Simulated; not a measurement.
**SiP+ (singlet): one geometry, many settings at distance Si1–P2 = 2.399 Å**

Aim: run SiP+ (singlet) at one geometry under a spread of methods and options, and see what each costs and gives.

Method: the settings change from run to run; program: unnamed code, Gaussian basis.

25 further runs of the same task are left out: 1 for a known fault of the program, 19 that didn't finish, 5 set aside as unsound or not needed.

## 1. The system

The geometry derives from a PBE0/def2-TZVP stationary point (not a proven minimum). One bond is set to the value named and the two fragments are kept rigid.

2 atoms, charge 1, spin multiplicity 1.

Atoms are counted from 1 here; the program's logs count them from 0.

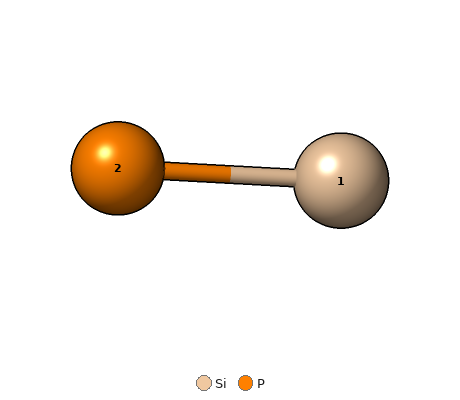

The geometry (silicon light orange, phosphorus orange); atoms are numbered from 1 in the order of the file.

## 2. CASCI(4,6)/6-31G

Contents of in.yaml:

```yaml
crystal:
  periodic: [false, false, false]
  atoms:
    - {symbol: Si, position_ang: [0.000000, 0.000000, 0.000000]}
    - {symbol: P, position_ang: [0.000000, 0.000000, 2.399000]}
basis:
  gaussian: {orbitals: 6-31G, point_charges: [{charge: -1.00, position_ang: [3.324, 0.617, -0.511]}]}
total_charge: 1
correlation: {active_space: {window: {electrons: 4, orbitals: 6}, fixed_orbitals: true, states: [{multiplicity: 1, weights: [0.5, 0.5, 0.5]}]}}
output: {forces: true}
```

Command:

```bash
$ dft run in.yaml --threads 1 --pin off --events-out ev --progress --plain --max-ram 2393MiB
```

Output:

```text
Functional definition: HF
  name "HF"
  cite "Fock, Z. Phys. 61, 126 (1930) doi:10.1007/BF01340294"
  parent pbe
  exchange = exact_x
  correlation = 0
495 factors; integrals over basis functions are off by at most 5.6e-8 eV
mean field evaluation 1: about -17118.4674 eV, gradient 2.9e1 eV
mean field evaluation 2: about -17118.4699 eV, gradient 2.9e1 eV
mean field evaluation 4: about -17123.7480 eV, gradient 3.8e0 eV
mean field evaluation 8: about -17125.3736 eV, gradient 2.7e0 eV
mean field evaluation 16: about -17125.4489 eV, gradient 2.0e-6 eV
mean field evaluation 32: about -17125.0938 eV, gradient 1.4e0 eV
mean field evaluation 64: about -17125.4454 eV, gradient 4.9e-1 eV
mean field -17125.44892800 eV, -629.3486400576 hartree, gradient 4.2e-6 eV, S^2 0.000000; 7 other end points of the search recorded, 0 dependent functions left out
reference -17125.44892800 eV, -629.3486400576 hartree; 14, 14 occupied and 12, 12 virtual orbitals, 495 factors
state -17126.46318319 eV, -629.3859132484 hartree
state -17126.31633252 eV, -629.3805165861 hartree
state -17125.70602595 eV, -629.3580882331 hartree
the calculation of the forces begins
Total energy: -17126.16184722 eV, -629.3748393558 hartree
Atom 0 at     0.000000     0.000000     0.000000 Å, force     1.110779     0.206183    -0.108897 eV/Å
Atom 1 at     0.000000     0.000000     2.399000 Å, force     0.200640     0.037243    -0.237513 eV/Å
Dipole moment:     0.248144     0.046060    -0.719547 e Å
```

Wall time 0.39 s (1 thread of AMD EPYC 9R45, shared host).

From the report: 225 determinants; active occupations (of the averaged states) 1.63, 1.47, 0.74, 0.10, 0.04, 0.02.

## 3. MP2 on RHF/def2-TZVP

Contents of in.yaml:

```yaml
crystal:
  periodic: [false, false, false]
  atoms:
    - {symbol: Si, position_ang: [0.000000, 0.000000, 0.000000]}
    - {symbol: P, position_ang: [0.000000, 0.000000, 2.399000]}
basis:
  gaussian: {orbitals: def2-TZVP}
total_charge: 1
magnetization: {spin_polarized: false}
hamiltonian: {pseudopotentials: {relativity: none}}
correlation: {method: mp2, electrons: valence}
```

Launched as before.

Output (excerpt; [...] marks lines left out):

```text
Functional definition: HF
  name "HF"
  cite "Fock, Z. Phys. 61, 126 (1930) doi:10.1007/BF01340294"
  parent pbe
[...]
431 factors; integrals over basis functions are off by at most 8.1e-4 eV
[...]
mean field -17123.32354937 eV, -629.2705338339 hartree, gradient 4.5e-6 eV, S^2 0.000000; 8 other end points of the search recorded, 0 dependent functions left out; unrestricted orbitals would lower it
[...]
unrestricted determinant -17124.57727960 eV, -629.3166075699 hartree, S^2 1.0946
10 core orbitals not correlated: weight in the atoms' cores, before any rotation towards them, 1.000 or more for the frozen orbitals, at most 0.000 for the correlated occupied ones
reference -17123.32354937 eV, -629.2705338339 hartree; 4, 4 occupied and 60, 60 virtual orbitals, 431 factors
second order -4.89314555 eV of doubles, -0.00000000 eV of singles
Total energy: -17128.21669493 eV, -629.4503536163 hartree
```

Wall time 1.8 s (1 thread of AMD EPYC 9R45, shared host).

## 4. CCSD(T) on UHF/6-31G

Contents of in.yaml:

```yaml
crystal:
  periodic: [false, false, false]
  atoms:
    - {symbol: Si, position_ang: [0.000000, 0.000000, 0.000000]}
    - {symbol: P, position_ang: [0.000000, 0.000000, 2.399000]}
basis:
  gaussian: {orbitals: 6-31G}
total_charge: 1
magnetization: {spin_polarized: true, initial_magnetization: 0}
correlation: {method: ccsd_t, electrons: all}
```

Launched as before.

Output (excerpt; [...] marks lines left out):

```text
Functional definition: HF
  name "HF"
  cite "Fock, Z. Phys. 61, 126 (1930) doi:10.1007/BF01340294"
  parent pbe
[...]
280 factors; integrals over basis functions are off by at most 1.6e-4 eV
[...]
mean field -17122.07751931 eV, -629.2247430738 hartree, gradient 1.5e-6 eV, S^2 1.849126; 28 other end points of the search recorded, 0 dependent functions left out
determinant -17122.07751931 eV, -629.2247430738 hartree, with singles and doubles -17124.41058192 eV, -629.3104815434 hartree
determinant -17121.95716478 eV, -629.2203201264 hartree, with singles and doubles -17124.70337384 eV, -629.3212414477 hartree
determinant -17121.95558303 eV, -629.2202619979 hartree, with singles and doubles -17124.70559204 eV, -629.3213229650 hartree
determinant -17121.67477195 eV, -629.2099423812 hartree, with singles and doubles -17124.60183994 eV, -629.3175101458 hartree
[...]
determinant -17121.95716478 eV, -629.2203201264 hartree, with singles and doubles -17124.78298655 eV, -629.3241671609 hartree
determinant -17121.95558303 eV, -629.2202619979 hartree, with singles and doubles -17124.78192049 eV, -629.3241279838 hartree
determinant -17121.67477195 eV, -629.2099423812 hartree, with singles and doubles -17124.70090878 eV, -629.3211508586 hartree
determinant -17121.57701756 eV, -629.2063499737 hartree, with singles and doubles -17124.49878669 eV, -629.3137230086 hartree
reference -17121.95558303 eV, -629.2202619979 hartree; 14, 14 occupied and 12, 12 virtual orbitals, 280 factors
second order -1.99111928 eV of doubles, -0.00000000 eV of singles
cycle   1  -2.82633833 eV  change   -8.7e-7 eV  update   1.3e-6
perturbative correction -0.18639164 eV, -0.0068497665 hartree
WARN: the results are in doubt because among natural orbitals full CI differs from the method by +0.663 eV
Total energy: -17124.96831300 eV, -629.3309777821 hartree
In doubt: among natural orbitals full CI differs from the method by +0.663 eV
```

Wall time 6 s (1 thread of AMD EPYC 9R45, shared host).

From the report: ⟨S²⟩ of the determinant 1.000 (pure singlet: 0.00); correlation -3.0127 eV; T1 0.023; largest double amplitude 0.24. The determinant is far from a pure spin state, so its energy mixes those of several spin states (harmless only where they are near-degenerate, as at dissociation). The program marks this result as in doubt; its last lines say why.

## 5. MP2 on UHF/STO-3G

in.yaml: that of step 4 with these lines changed.

```diff
@@ -6,5 +6,5 @@
 basis:
-  gaussian: {orbitals: 6-31G}
+  gaussian: {orbitals: STO-3G}
 total_charge: 1
 magnetization: {spin_polarized: true, initial_magnetization: 0}
-correlation: {method: ccsd_t, electrons: all}
+correlation: {method: mp2, electrons: all}
```

Launched as before.

Output (excerpt; [...] marks lines left out):

```text
Functional definition: HF
  name "HF"
  cite "Fock, Z. Phys. 61, 126 (1930) doi:10.1007/BF01340294"
  parent pbe
[...]
186 factors; integrals over basis functions are off by at most 6.8e-6 eV
[...]
mean field -16931.83444894 eV, -622.2334391888 hartree, gradient 4.5e-6 eV, S^2 1.940559; 30 other end points of the search recorded, 0 dependent functions left out
reference -16931.83444894 eV, -622.2334391888 hartree; 14, 14 occupied and 4, 4 virtual orbitals, 186 factors
second order -0.69100253 eV of doubles, -0.00000000 eV of singles
Total energy: -16932.52545147 eV, -622.2588330636 hartree
```

It took 0.61 s on 1 thread of AMD EPYC 9R45, shared host.

From the report: ⟨S²⟩ of the determinant 1.941 (pure singlet: 0.00). The determinant is far from a pure spin state, so its energy mixes those of several spin states (harmless only where they are near-degenerate, as at dissociation).

## 6. BCCD(T)/def2-SVP

Contents of in.yaml:

```yaml
crystal:
  periodic: [false, false, false]
  atoms:
    - {symbol: Si, position_ang: [0.000000, 0.000000, 0.000000]}
    - {symbol: P, position_ang: [0.000000, 0.000000, 2.399000]}
basis:
  gaussian: {orbitals: def2-SVP}
total_charge: 1
magnetization: {spin_polarized: true, initial_magnetization: 0}
hamiltonian: {xc: {name: B3LYP}}
correlation: {method: bccd_t, electrons: outside_noble_gas}
scf: {omitted_lower_state_checks: [cluster_reference]}
```

The command is unchanged.

Output (excerpt; [...] marks lines left out):

```text
Functional definition: B3LYP
  name "B3LYP"
  cite "Stephens, Devlin, Chabalowski & Frisch, J. Phys. Chem. 98, 11623 (1994) doi:10.1021/j100096a001"
  cite "Becke, Phys. Rev. A 38, 3098 (1988) doi:10.1103/PhysRevA.38.3098"
  cite "Lee, Yang & Parr, Phys. Rev. B 37, 785 (1988) doi:10.1103/PhysRevB.37.785"
  cite "Vosko, Wilk & Nusair, Can. J. Phys. 58, 1200 (1980) doi:10.1139/p80-159"
[...]
324 factors; integrals over basis functions are off by at most 1.2e-3 eV
[...]
mean field -17150.18849310 eV, -630.2578023060 hartree, gradient 1.4e-6 eV, S^2 1.005004; 15 other end points of the search recorded, 0 dependent functions left out
10 core orbitals not correlated: weight in the atoms' cores, before any rotation towards them, 1.000 or more for the frozen orbitals, at most 0.000 for the correlated occupied ones
reference -17118.12597896 eV, -629.0795266442 hartree; 4, 4 occupied and 22, 22 virtual orbitals, 324 factors
second order -3.92813407 eV of doubles, -0.22260382 eV of singles
cycle   1  -4.51255003 eV  change   -3.7e-1 eV  update   1.0e-1
[...]
cycle  14  -4.87529687 eV  change    4.7e-6 eV  update   7.6e-6
perturbative correction -0.28886510 eV, -0.0106155968 hartree
WARN: the results are in doubt because among natural orbitals full CI differs from the method by +0.752 eV
Total energy: -17123.29014093 eV, -629.2693060964 hartree
In doubt: among natural orbitals full CI differs from the method by +0.752 eV
Checks for a lower state left out: cluster_reference
```

Run time: 3.5 s. Hardware: 1 thread of AMD EPYC 9R45, shared host.

From the report: ⟨S²⟩ of the determinant 1.005 (pure singlet: 0.00); correlation -5.1642 eV; largest double amplitude 0.13. The determinant is far from a pure spin state, so its energy mixes those of several spin states (harmless only where they are near-degenerate, as at dissociation). Mind the lines of doubt at the end of the log.

## 7. MP2 on RHF/6-31G

Contents of in.yaml:

```yaml
crystal:
  periodic: [false, false, false]
  atoms:
    - {symbol: Si, position_ang: [0.000000, 0.000000, 0.000000]}
    - {symbol: P, position_ang: [0.000000, 0.000000, 2.399000]}
basis:
  gaussian: {orbitals: 6-31G, fitting: {mean_field: def2-universal-jkfit}}
total_charge: 1
magnetization: {spin_polarized: false}
hamiltonian: {pseudopotentials: {relativity: none}}
correlation: {method: mp2, electrons: all}
scf: {lower_state_search: light}
output: {forces: true}
```

Launched as before.

Output (excerpt; [...] marks lines left out):

```text
Functional definition: HF
  name "HF"
  cite "Fock, Z. Phys. 61, 126 (1930) doi:10.1007/BF01340294"
  parent pbe
[...]
256 factors; integrals over basis functions are off by at most 6.3e-4 eV
[...]
mean field -17120.97136296 eV, -629.1840925775 hartree, gradient 6.5e-7 eV, S^2 0.000000; 5 other end points of the search recorded, 0 dependent functions left out; unrestricted orbitals would lower it
[...]
reference -17120.97136296 eV, -629.1840925775 hartree; 14, 14 occupied and 12, 12 virtual orbitals, 256 factors
second order -2.39466842 eV of doubles, -0.00000000 eV of singles
[...]
Total energy: -17123.36603138 eV, -629.2720950188 hartree
Atom 0 at     0.000000     0.000000     0.000000 Å, force     0.000000    -0.000000     0.250819 eV/Å
Atom 1 at     0.000000     0.000000     2.399000 Å, force    -0.000000     0.000000    -0.250819 eV/Å
Dipole moment:     0.000000     0.000000    -0.340321 e Å
```

It took 0.21 s on 1 thread of AMD EPYC 9R45, shared host.

## 8. MP2 on RHF/6-31G

Contents of in.yaml:

```yaml
crystal:
  periodic: [false, false, false]
  atoms:
    - {symbol: Si, position_ang: [0.000000, 0.000000, 0.000000]}
    - {symbol: P, position_ang: [0.000000, 0.000000, 2.399000]}
basis:
  gaussian: {orbitals: 6-31G}
total_charge: 1
magnetization: {spin_polarized: false}
correlation: {method: mp2, electrons: all}
```

Launched as before.

Output:

```text
Functional definition: HF
  name "HF"
  cite "Fock, Z. Phys. 61, 126 (1930) doi:10.1007/BF01340294"
  parent pbe
  exchange = exact_x
  correlation = 0
280 factors; integrals over basis functions are off by at most 1.6e-4 eV
mean field evaluation 1: about -17120.1362 eV, gradient 1.2e1 eV
mean field evaluation 2: about -17120.1383 eV, gradient 1.2e1 eV
mean field evaluation 4: about -17120.9598 eV, gradient 7.4e-1 eV
mean field evaluation 8: about -17120.9714 eV, gradient 2.8e-2 eV
mean field evaluation 16: about -17115.6349 eV, gradient 2.1e1 eV
mean field evaluation 32: about -17118.7422 eV, gradient 4.1e-2 eV
mean field evaluation 64: about -17113.3165 eV, gradient 6.6e0 eV
mean field -17120.97137689 eV, -629.1840930895 hartree, gradient 3.4e-6 eV, S^2 0.000000; 5 other end points of the search recorded, 0 dependent functions left out; unrestricted orbitals would lower it
reference -17120.97137689 eV, -629.1840930895 hartree; 14, 14 occupied and 12, 12 virtual orbitals, 280 factors
second order -2.39466957 eV of doubles, -0.00000000 eV of singles
Total energy: -17123.36604646 eV, -629.2720955731 hartree
```

It took 0.21 s on 1 thread of AMD EPYC 9R45, shared host.

## 9. BCCD on UHF/aug-cc-pVDZ

Contents of in.yaml:

```yaml
crystal:
  periodic: [false, false, false]
  atoms:
    - {symbol: Si, position_ang: [0.000000, 0.000000, 0.000000]}
    - {symbol: P, position_ang: [0.000000, 0.000000, 2.399000]}
basis:
  gaussian: {orbitals: aug-cc-pVDZ}
total_charge: 1
magnetization: {spin_polarized: true, initial_magnetization: 0}
correlation: {method: bccd, electrons: outside_noble_gas}
```

Launched as before.

Output (excerpt; [...] marks lines left out):

```text
Functional definition: HF
  name "HF"
  cite "Fock, Z. Phys. 61, 126 (1930) doi:10.1007/BF01340294"
  parent pbe
[...]
560 factors; integrals over basis functions are off by at most 8.1e-4 eV
[...]
mean field -17124.42136363 eV, -629.3108777637 hartree, gradient 1.3e-10 eV, S^2 1.037394; 31 other end points of the search recorded, 0 dependent functions left out
determinant -17124.42136363 eV, -629.3108777637 hartree, with singles and doubles -17129.10851157 eV, -629.4831272736 hartree
determinant -17124.06179029 eV, -629.2976636871 hartree, with singles and doubles -17128.32999555 eV, -629.4545173376 hartree
determinant -17123.90757733 eV, -629.2919964654 hartree, with singles and doubles -17128.63437399 eV, -629.4657030388 hartree
determinant -17123.74890214 eV, -629.2861652598 hartree, with singles and doubles -17128.20996169 eV, -629.4501061742 hartree
[...]
determinant -17120.53598480 eV, -629.1680927252 hartree, with singles and doubles -17126.97651001 eV, -629.4047776612 hartree
determinant -17124.42136363 eV, -629.3108777637 hartree, with singles and doubles -17129.11696935 eV, -629.4834380912 hartree
determinant -17123.90757733 eV, -629.2919964654 hartree, with singles and doubles -17128.98959395 eV, -629.4787571314 hartree
10 core orbitals not correlated: weight in the atoms' cores, before any rotation towards them, 1.000 or more for the frozen orbitals, at most 0.000 for the correlated occupied ones
reference -17124.42136363 eV, -629.3108777637 hartree; 4, 4 occupied and 40, 40 virtual orbitals, 560 factors
second order -3.57612271 eV of doubles, -0.00000000 eV of singles
cycle   1  -4.68350264 eV  change    1.2e-2 eV  update   2.1e-2
[...]
cycle  15  -4.67541950 eV  change   -1.7e-7 eV  update   8.8e-6
WARN: the results are in doubt because among natural orbitals full CI differs from the method by +0.672 eV
Total energy: -17129.09678313 eV, -629.4826962612 hartree
In doubt: among natural orbitals full CI differs from the method by +0.672 eV
```

Wall time 16 s (1 thread of AMD EPYC 9R45, shared host).

From the report: ⟨S²⟩ of the determinant 1.037 (pure singlet: 0.00); correlation -4.6754 eV; largest double amplitude 0.12. The determinant is far from a pure spin state, so its energy mixes those of several spin states (harmless only where they are near-degenerate, as at dissociation). Mind the lines of doubt at the end of the log.

## 10. CCSDTQ on RHF/6-31G

Contents of in.yaml:

```yaml
crystal:
  periodic: [false, false, false]
  atoms:
    - {symbol: Si, position_ang: [0.000000, 0.000000, 0.000000]}
    - {symbol: P, position_ang: [0.000000, 0.000000, 2.399000]}
basis:
  gaussian: {orbitals: 6-31G}
total_charge: 1
magnetization: {spin_polarized: false}
correlation: {method: ccsdtq, electrons: valence}
```

Launched as before.

Output (excerpt; [...] marks lines left out):

```text
Functional definition: HF
  name "HF"
  cite "Fock, Z. Phys. 61, 126 (1930) doi:10.1007/BF01340294"
  parent pbe
[...]
495 factors; integrals over basis functions are off by at most 5.6e-8 eV
[...]
mean field -17120.97143881 eV, -629.1840953651 hartree, gradient 2.6e-6 eV, S^2 0.000000; 5 other end points of the search recorded, 0 dependent functions left out; unrestricted orbitals would lower it
determinant -17120.97143881 eV, -629.1840953651 hartree, with singles and doubles -17123.89901911 eV, -629.2916819566 hartree
determinant -17118.74235956 eV, -629.1021782136 hartree, with singles and doubles -17123.01602359 eV, -629.2592324699 hartree
10 core orbitals not correlated: weight in the atoms' cores, before any rotation towards them, 1.000 or more for the frozen orbitals, at most 0.000 for the correlated occupied ones
reference -17120.97143881 eV, -629.1840953651 hartree; 4, 4 occupied and 12, 12 virtual orbitals, 495 factors
second order -2.19294464 eV of doubles, -0.00000000 eV of singles
cycle   1  -2.54152057 eV  change   -3.5e-1 eV  update   1.3e-1
[...]
cycle  39  -3.20613839 eV  change    1.1e-7 eV  update   4.9e-7
WARN: these amplitudes may be one of several solutions (largest doubles amplitude 0.90, level shift 0.00 eV)
Total energy: -17124.17757721 eV, -629.3019187778 hartree
```

Wall time 4.1 s (1 thread of AMD EPYC 9R45, shared host).

From the report: correlation -3.2061 eV; T1 0.044; largest double amplitude 0.90. The report flags that the cluster equations may have other roots.

## 11. All runs side by side

Where basis and cores are those of an earlier FCI/6-31G run (-17124.1827 eV), and the state is the same kind, the miss against it is given. † marks a result that the program doubts.

| level | correlated | functions | energy (eV) | from FCI (meV) | time |
| --- | --- | --- | --- | --- | --- |
| CASCI(4,6)/6-31G (mean of several states, beside a point charge) |  | 26 | -17126.1618 |  | 0.39 s |
| MP2 on RHF/def2-TZVP | valence | 74 | -17128.2167 |  | 1.8 s |
| CCSD(T) on UHF/6-31G † | all | 26 | -17124.9683 |  | 6 s |
| MP2 on UHF/STO-3G | all | 18 | -16932.5255 |  | 0.61 s |
| BCCD(T)/def2-SVP (on B3LYP orbitals) † | outside noble gas | 36 | -17123.2901 |  | 3.5 s |
| MP2 on RHF/6-31G | all | 26 | -17123.3660 |  | 0.21 s |
| MP2 on RHF/6-31G | all | 26 | -17123.3660 |  | 0.21 s |
| BCCD on UHF/aug-cc-pVDZ † | outside noble gas | 54 | -17129.0968 |  | 16 s |
| CCSDTQ on RHF/6-31G † | valence | 26 | -17124.1776 | 5.1 | 4.1 s |

## 12. Results

| quantity | value |
| --- | --- |
| runs | 9 |
| quickest | MP2 on RHF/6-31G, 0.21 s |
| slowest | BCCD on UHF/aug-cc-pVDZ †, 16 s |

In words: Total energies in different bases, with other cores or another treatment of relativity can't be set against each other. BCCD on UHF/aug-cc-pVDZ † took 74 times as long as MP2 on RHF/6-31G; the jobs differ in more than the method.
